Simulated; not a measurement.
# Optical response of Cu₂O

Cuprite (Cu₂O) in the cubic space group Pn3̄m; a = 4.260 Å. The run used r²SCAN, for independent particles, on a mesh of 6 × 6 × 6 k-points with the bands interpolated in between, with Gaussian lines of 0.17 eV full width.

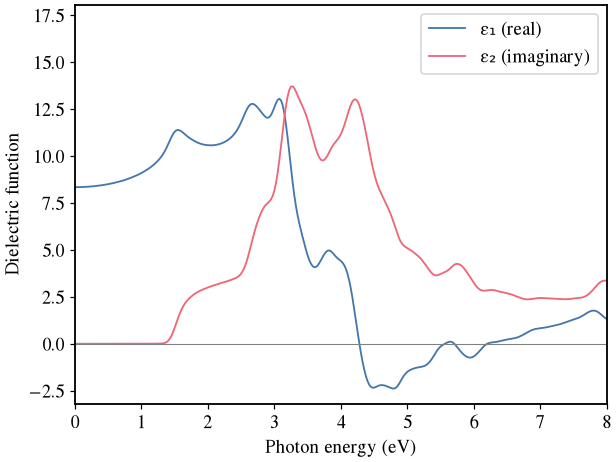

The curve of ε₁ starts from ε∞ = 8.34, which gives a refractive index of 2.89 for light well below the gap. ε₂ is largest at 3.3 eV (13.7) and almost as large at 4.2 eV. ε₁ first turns negative at 4.3 eV. The smallest vertical gap is 0.77 eV, yet ε₂ stays very small up to about 1.4 eV: the transitions in between are weak.

The attraction between electron and hole is left out; it would move strength to lower energies. Local fields are left out too. r²SCAN as a rule gives too small a gap, so direct absorption probably starts at a higher energy in the real crystal.

Unless a measurement is named, the values are calculated.

Run time: 32 s on 4 threads of Arm Neoverse V2, shared host (SCF, optical response and bands, r2SCAN, Cu2O, 6 atoms, k-mesh 5×5×5, cutoff 500 eV, dense mesh 6×6×6).
